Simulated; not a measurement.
Single-point calculation, with input and output: C2H8Ge

The run: single-point calculation of C2H8Ge, multiplicity 9. Method and program: UKS wB97M-V/def2-TZVP.

Some settings of this run were made unusual or wrong on purpose. The geometry comes from this level: PBE-D4/def2-SVP.

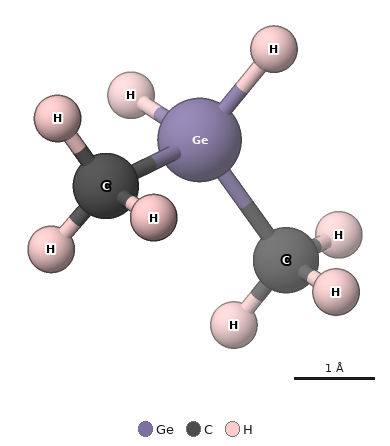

The structure as given in the input (ball-and-stick view, seen at a tilt). Sticks mark near contacts. Bond lengths as drawn: C–Ge 1.97 Å, C–H 1.11 Å and Ge–H 1.56 Å.

Input file
```yaml
crystal:
  periodic: [false, false, false]
  atoms:
    - {symbol: Ge, position_ang: [-0.629506, -0.003343, -0.447557]}
    - {symbol: C, position_ang: [-0.650488, -0.001025, 1.522246]}
    - {symbol: H, position_ang: [-1.690577, 0.003689, 1.902706]}
    - {symbol: H, position_ang: [-0.130218, 0.896521, 1.911398]}
    - {symbol: H, position_ang: [-0.137516, -0.901774, 1.913628]}
    - {symbol: C, position_ang: [1.224074, 0.004141, -1.114450]}
    - {symbol: H, position_ang: [1.241757, 0.001488, -2.221800]}
    - {symbol: H, position_ang: [1.766706, -0.891547, -0.752526]}
    - {symbol: H, position_ang: [1.758042, 0.906732, -0.756862]}
    - {symbol: H, position_ang: [-1.381964, 1.251926, -0.979961]}
    - {symbol: H, position_ang: [-1.370322, -1.266819, -0.976824]}
basis:
  gaussian: {orbitals: def2-TZVP, point_charges: [{charge: 1.00, position_ang: [6.032, 0.153, 0.608]}]}
magnetization: {spin_polarized: true, initial_magnetization: 8}
hamiltonian: {xc: {name: wB97M-V}}
scf: {omitted_lower_state_checks: [starts]}
output: {forces: true}
```

Machine: 4 threads of Intel Xeon @ 2.50GHz, 180 GiB of memory available, shared host.

Launch command:
```bash
dft run in.yaml --threads 4 --pin off --events-out ev --progress --plain --max-ram 3916MiB
```

What the program printed
```
Functional definition: wB97M-V
  name "wB97M-V"
  cite "Mardirossian & Head-Gordon, J. Chem. Phys. 144, 214110 (2016) doi:10.1063/1.4952647"
  cite "Becke, J. Chem. Phys. 107, 8554 (1997) doi:10.1063/1.475007"
  cite "Vydrov & Van Voorhis, J. Chem. Phys. 133, 244103 (2010) doi:10.1063/1.3521275"
  # Of w^i u^j: cxij and so on, Table III.
  parameter omega = 0.3/bohr
  parameter cx = 0.15
  parameter cx01 = 1.007
  parameter cx10 = 0.259
  parameter css00 = 0.443
  parameter css04 = -1.437
  parameter css10 = -4.535
  parameter css20 = -3.390
  parameter css43 = 4.278
  parameter cos00 = 1.000
  parameter cos10 = 1.358
  parameter cos20 = 2.924
  parameter cos21 = -8.812
  parameter cos60 = -1.390
  parameter cos61 = 9.142
  parameter b = 6.0
  parameter c = 0.01
  gx(w, u) = 1 - cx + cx01*u + cx10*w
  gss(w, u) = css00 + css04*u^4 + css10*w + css20*w^2 + css43*w^4*u^3
  gos(w, u) = cos00 + cos10*w + (cos20 + cos21*u)*w^2 + (cos60 + cos61*u)*w^6
  exchange = spin_sum(e_x_unif_sr(omega)*gx(b97_w, b97_u_x)) + cx*exact_x_sr(omega) + exact_x_lr(omega)
  correlation = spin_sum(e_c_pw_mod_same_spin*gss(b97_w, b97_u_same))
      + integral(e_c_pw_mod_opposite_spin*gos(b97_w_opposite, b97_u_opposite)) + vv10(b, c)
these checks for a lower state are left out or cut short: starts
1098 factors; their error is unknown
310 factors; integrals over basis functions are off by at most 9.2e-6 eV
mean field evaluation 1: about -58672.8992 eV, gradient 3.8e1 eV
mean field evaluation 2: about -58647.6723 eV, gradient 6.7e1 eV
mean field evaluation 4: about -58682.1395 eV, gradient 8.2e0 eV
mean field evaluation 8: about -58683.3474 eV, gradient 1.4e0 eV
mean field evaluation 16: about -58683.7005 eV, gradient 1.3e-1 eV
mean field evaluation 32: about -58683.8464 eV, gradient 9.4e-3 eV
mean field -58683.84643253 eV, -2156.5915790558 hartree, gradient 6.5e-6 eV, S^2 20.006266; 0 other end points of the search recorded, 0 dependent functions left out
the calculation of the forces begins
reference -58683.84648125 eV, -2156.5915808462 hartree; 30, 22 occupied and 128, 136 virtual orbitals, 1098 factors
Total energy: -58683.84648125 eV, -2156.5915808462 hartree
Atom 0 at    -0.629506    -0.003343    -0.447557 Å, force     1.195190     0.127757     1.105002 eV/Å
Atom 1 at    -0.650488    -0.001025     1.522246 Å, force     8.921540    -0.089025     3.656648 eV/Å
Atom 2 at    -1.690577     0.003689     1.902706 Å, force    -6.059378     0.043414     3.139126 eV/Å
Atom 3 at    -0.130218     0.896521     1.911398 Å, force    -1.167829     1.757162     0.407967 eV/Å
Atom 4 at    -0.137516    -0.901774     1.913628 Å, force    -1.208180    -1.736040     0.418540 eV/Å
Atom 5 at     1.224074     0.004141    -1.114450 Å, force     8.623001     0.037869    -2.575657 eV/Å
Atom 6 at     1.241757     0.001488    -2.221800 Å, force    -0.938553    -0.005002     0.090429 eV/Å
Atom 7 at     1.766706    -0.891547    -0.752526 Å, force    -0.614213    -0.111829     0.232341 eV/Å
Atom 8 at     1.758042     0.906732    -0.756862 Å, force    -0.605599     0.103283     0.234943 eV/Å
Atom 9 at    -1.381964     1.251926    -0.979961 Å, force    -4.070535     4.975735    -3.347037 eV/Å
Atom 10 at    -1.370322    -1.266819    -0.976824 Å, force    -4.039525    -5.103404    -3.329517 eV/Å
Dipole moment:     0.044210    -0.012361     0.532111 e Å
Checks for a lower state left out: starts
```

Outcome

| quantity | value |
| --- | --- |
| outcome | converged |
| total energy | −58683.8465 eV |
| ⟨S²⟩ | 20.006 |
| SCF solution under orbital rotations | stable |
| largest force (length of the vector) | 9.642 eV/Å |
| dipole moment | 2.57 D |
| wall time | 66 s (CPU time 3.3 min) |
| peak memory | 0.93 GiB |

What went wrong

A setting was made wrong on purpose: spin. The run converged all the same; its numbers are those of the faulty input and shouldn't be used.
